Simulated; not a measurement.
# V_F in MgF2 (P4_2/mnm), charge −1, part 2 of 2

How does the lattice of MgF2 (P4_2/mnm) respond to V_F at charge −1, and which states lie at the filling edge? The model is a cell of 36 host atoms with 1 F taken out.

Plane-wave PAW DFT, PBEsol; relaxation and single points of a defect supercell at fixed charge in a uniform background.

So far: The starting structure; Relaxing the atoms, PBEsol.

## Step 3: Single point on the relaxed structure

Level of this step: plane-wave PAW DFT, PBEsol; single point of a charged defect supercell on the structure relaxed with PBEsol; PAW set soft_1.

The relaxed structure is kept and the sampling changed to a 2×2×2 shifted mesh. This run also reports how far each state near the gap is spread.

The sampling is now a 2×2×2 shifted mesh.

Contents of qm1.point/input.yaml:

```yaml
crystal:
  checkpoint: "../qm1.relax.run"
  host: checkpoint
total_charge: -1
basis:
  ecutwfc: 420
  xc_grid: 2
hamiltonian:
  xc: pbesol
  pseudopotentials: { kind: paw, paw: { folder: soft_1 }, xc_functional: pbe }
kpoints:
  mp_grid: { grid: [2, 2, 2], shift: [0.5, 0.5, 0.5] }
scf:
  occupations: { method: fermi_dirac, width: 0.01 }
  max_iter: 80
output:
  forces: true
  eigenvalues: true
  charged_corrections:
    epsilon: [2.03, 2.03, 2.06]
    static_epsilon: [5.73, 5.73, 4.84]
    defect_position: [0.5, 0.303463, 0.5]
  eigenstates: { localisation: true }
  populations: true
  band_densities: [{ bands: [v1, v1] }, { bands: [c1, c1] }]
  write_density: true
  write_potential: true
  volumetric_format: npy
checkpoint:
  read: "../qm1.relax.run"
  write: "../qm1.point.run"
  compress: false
  write_wavefunctions: false
  write_every: 100000
```

Command:

```bash
$ dft run input.yaml --threads 4 --pin off --max-ram 7536MiB --backend cpu --events-out ev --progress --plain --runs-dir out
```

Numbers of over 12 decimals in the logs are rounded to 6 here.

What it wrote:

```text
[...]
crystal.checkpoint: the structure is that of <dir>, a `relax` run, at its step 6: its result, under pbesol at a charge of -1 e; 35 atoms read, 0 with a starting moment; crystal.structure_sha256 for this input is
[...]
Crystal: 35 atoms, lattice volume = 395.646 Å³
Basis set: ecut = 420 eV, 7731 PW (Γ), exchange–correlation on 90×90×128 points (8 copies of the dense FFT grid, shifted against one another)
Bands: 176, of which v1, the nominal top of the filled ones, is band 141 counted from 1 (140 counted from 0)
Symmetry: 1 space group operations
[...]
k-points: 4 of 8 (time reversal used)
[...]
SCF iter   5: F=-41402.982105 eV  HF=-41402.982105 eV  |F-HF|=1.22e-8  |Δ(HF+E_count)|=   1.17e-7  Δρ=3.02e-6  dr2=2.15e-8  ethr=3.55e-11  ⟨swp⟩=10.2  Hψ=4752  notcnv=0
SCF 1 converged in 5 iterations: F = -41402.982105 eV  dr2 = 2.15e-8
[...]
SCF converged after 5 iterations
Free energy (F): -41402.982105 eV
[...]
Internal energy: -41402.982105 eV  (E = F + TS)
E sigma→0 (E₀):  -41402.982105 eV
Fermi energy:    8.784345 eV
[...]
--- Forces (eV/Å), atoms counted from 1 ---
  atom   1  Mg    -0.00778933     0.00367316     0.00282507
  atom   2  Mg    -0.00105277     0.00236368    -0.00276944
  [... 11 atoms left out ...]
  atom  14  Mg    -0.00545585     0.00730142     0.01100599
  [... 1 atom left out ...]
  atom  16  Mg    -0.00141246     0.00554860    -0.00614438
  atom  17  F     -0.00576528    -0.00947894     0.00486834
  atom  18  F     -0.00437195    -0.00561198     0.00683916
  [... 1 atom left out ...]
  atom  20  F      0.01804083    -0.00917691     0.00245438
  atom  21  F     -0.00484914     0.00604042     0.00671646
  atom  22  F      0.00980764     0.00090529     0.00834044
  [... 4 atoms left out ...]
  atom  27  Mg    -0.00178743     0.00269593    -0.00953877
  atom  28  F     -0.00758661    -0.00692056     0.00534068
  [... 4 atoms left out ...]
  atom  33  F      0.00127560    -0.00632099    -0.00399388
  [... 2 atoms left out ...]
  max |Σ_I F_I| component: 7.00e-5 eV/Å
[...]
F Makov-Payne    = n/a  (the rows are of the electrons' constant alone; dft place-levels tells what screens the charge)
[...]
--- Band table (eV) ---
[...]
[... further k-points left out ...]
--- Löwdin populations: 35 sites ---
  site symbol       q [e]
     0     Mg      8.3515
     1     Mg      8.3559
  [... 11 atoms left out ...]
    13     Mg      8.7732
  [... 1 atom left out ...]
    15     Mg      8.6907
    16      F      7.7875
    17      F      7.7884
  [... 1 atom left out ...]
    19      F      7.8010
    20      F      7.7884
    21      F      7.7875
  [... 4 atoms left out ...]
    26     Mg      8.6884
    27      F      7.7875
  [... 4 atoms left out ...]
    32      F      7.7875
  [... 2 atoms left out ...]
  spilling = 0.005619 (of n_electrons = 282.000000)
--- Band densities, each state counted as filled ---
  window                                       electrons  max residual (eV)  cut levels
  bands: [v1, v1]                               2.000000            9.3e-10           0
  bands: [c1, c1]                               2.000000             1.9e-4           0
```

The job ended after 15 s (4 threads of Arm Neoverse V1, shared host; peak memory 1.4 GiB; 59 s of CPU time).

In the SCF lines HF is the Harris–Foulkes energy and dr2 the Hartree energy of the density residual, in eV; the loop may stop once dr2 is under the threshold and the program's other checks hold. Hψ counts applications of the Hamiltonian.

Under PBEsol at a 2×2×2 shifted mesh the largest force component on this structure is 0.02 eV/Å.

From eigenstates.tsv, first k-point; energies on the run's zero. The participation number counts the atoms that a state is spread over, of 35; bands count from 0.

```csv
spin,band,energy (eV),occupation,participation,largest share on,share
both,135,1.577,2.00,14.6,F8,0.14
both,136,1.627,2.00,12.0,F18,0.14
both,137,1.702,2.00,4.8,F20,0.42
both,138,1.749,2.00,17.2,F20,0.12
both,139,2.096,2.00,2.0,F20,0.71
both,140,7.495,2.00,7.1,Mg14,0.23
both,141,10.073,0.00,32.4,Mg27,0.04
both,142,10.883,0.00,24.7,Mg16,0.07
both,143,11.360,0.00,19.9,Mg14,0.11
both,144,11.943,0.00,19.9,Mg27,0.12
both,145,12.274,0.00,26.7,F9,0.06
```

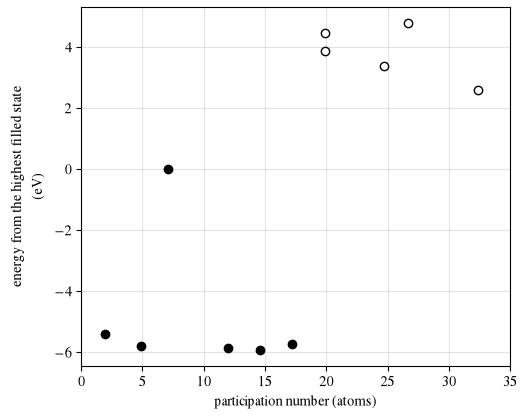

States next to the filling edge at the first k-point: energy against spread. Filled marks are occupied, open marks empty.

Under PBEsol at the first k-point of a 2×2×2 shifted mesh, the highest filled state is spread over 7 of 35 atoms, and the lowest empty one, 2.58 eV above it, is spread over 32 of 35 atoms.

Löwdin populations of the atoms near the centre, and their excess over far atoms of the same element, which can also hold differences between inequivalent host sites (the log counts sites from 0):

```csv
atom,distance from the centre (Å),electrons,excess
Mg14,1.74,8.773,0.420
Mg16,1.86,8.691,0.338
Mg27,1.87,8.688,0.335
F20,2.70,7.801,0.019
F17,2.87,7.788,0.006
F22,2.88,7.787,0.006
F28,2.88,7.788,0.006
F21,2.88,7.788,0.007
```

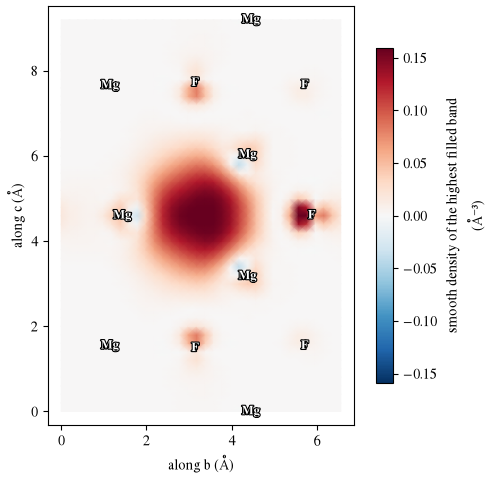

Smooth density of the highest filled band in the bc plane at fractional x = 0.500, through the centre, with atoms of Mg and F within 0.45 Å of it.

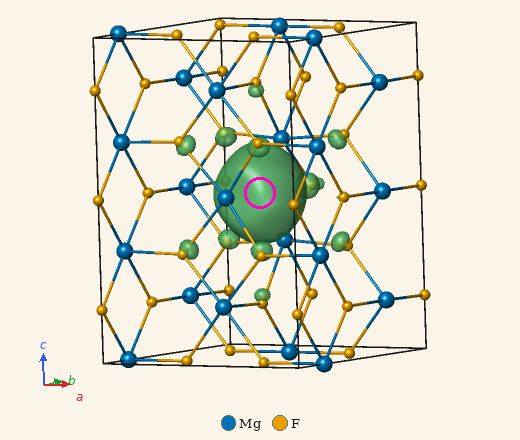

Surface of smooth density of the highest filled band = 0.054 Å⁻³, which holds about 50 % of the integral of its size. A ring marks the centre wherever it is empty.

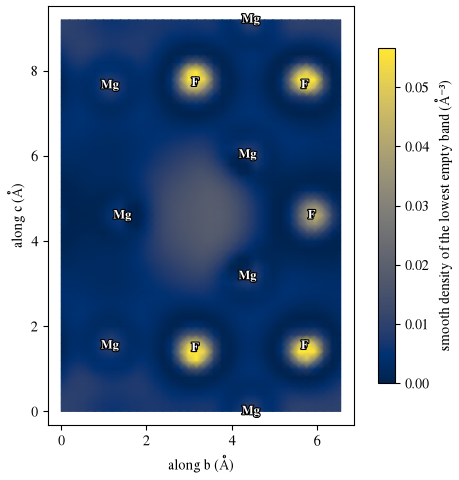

Smooth density of the lowest empty band in the bc plane at fractional x = 0.500, through the centre, with atoms of Mg and F within 0.45 Å of it.

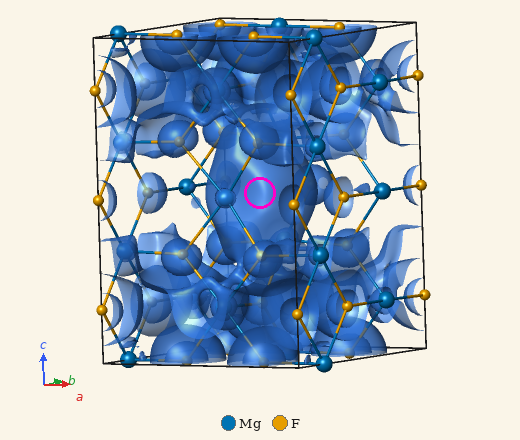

Surface of smooth density of the lowest empty band = 0.0047 Å⁻³, which holds about 70 % of the integral of its size. A ring marks the centre wherever it is empty.

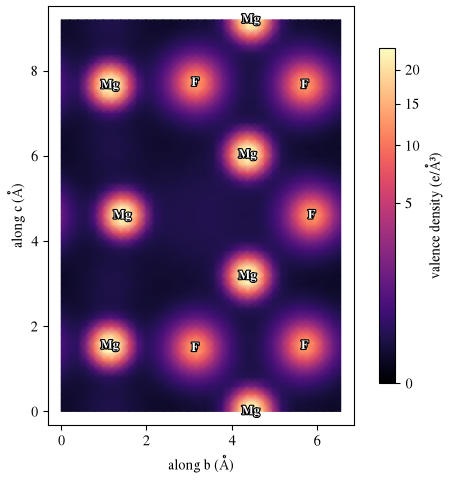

Valence density in the bc plane at fractional x = 0.500, through the centre, with atoms of Mg and F within 0.45 Å of it. It is the smooth field of the valence electrons, not physical close to the nuclei. The colour scale is stretched toward low values.

From the caveats of place-levels on the PBEsol run of this state at a 2×2×2 shifted mesh, each cut to its opening words:

- charge −1: its alignment with the host at atomic sites is doubtful: the mean over the far sites moves by -0.1042 eV from their farther parts to their nearer, more than [...]
- charge −1: the far atoms show a dipole or second moment of the defect's charge, for which the correction takes or leaves out 0.068 eV: further moments aren't read, and [...]
- charge −1: its displacements don't fall off away from the defect: farther atoms stand 0.025 Å off the host's places

## Step 4: Summary of results

```yaml
charge: −1
total_moment: none, the run has no spin polarisation
energy_gained_in_the_first_finished_relaxation_of_this_state_as_set_up: 0.95 eV, from the randomly displaced start
largest_displacement_from_the_ideal_sites: 0.25 Å
atoms_nearest_to_the_centre: Mg 1.74, Mg 1.86, Mg 1.87, F 2.70, F 2.87, F 2.88, F 2.88, F 2.88, F 2.88, F 2.89, F 2.89, F 2.89 Å
correction_by_place_levels_image_charge_and_alignment_pbesol: 0.70 eV
highest_filled_state_at_the_first_k_point: spread over 7 of 35 atoms
lowest_empty_state_at_the_first_k_point: 2.58 eV above it, spread over 32 of 35 atoms
```

**Reading.** At charge −1 the cell relaxes by 0.95 eV from its start (a figure that depends in part on that start) in its first finished relaxation; after the last one (PBEsol) atoms stand up to 0.25 Å from the ideal sites; at the first k-point the highest filled state is spread over 7 of 35 atoms and the lowest empty one lies 2.58 eV above it. place-levels (PBEsol) holds charge −1 at 0 μB, and puts (0/−1) at 6.47 eV above the valence top, with a gap of 6.89 eV. The energy fell by 0.954 eV from the randomly displaced start; against the sites as typed, Mg14 ends farthest off, by 0.25 Å, once the mean shift is taken out. Against a neutral run at the same places, place-levels reads the difference in charge as narrow (1.01 Å where it is widest against the cell, wide from 1.14 Å); the carrier so read can be that of either run. Keep in mind: the images are only 6.6 Å apart; PBEsol makes the gap too small and tends to spread out bound carriers.

[Logs are printed without paths, hosts, clocks, repeated set-up lines and the standing remarks that a program may print on its own settings, such as how far it seeks lower states.]

[Hosts, paths, dates, database ids (printed as entryN), source tags and the programs' standing remarks are cut or masked in the printed files.]

[A defect's name tells the site on which it was built; relaxed atoms can leave that site.]

[For some hosts the program warned that the k-mesh of the response run may be too coarse for force constants and the static dielectric constant; such warnings are not shown here.]
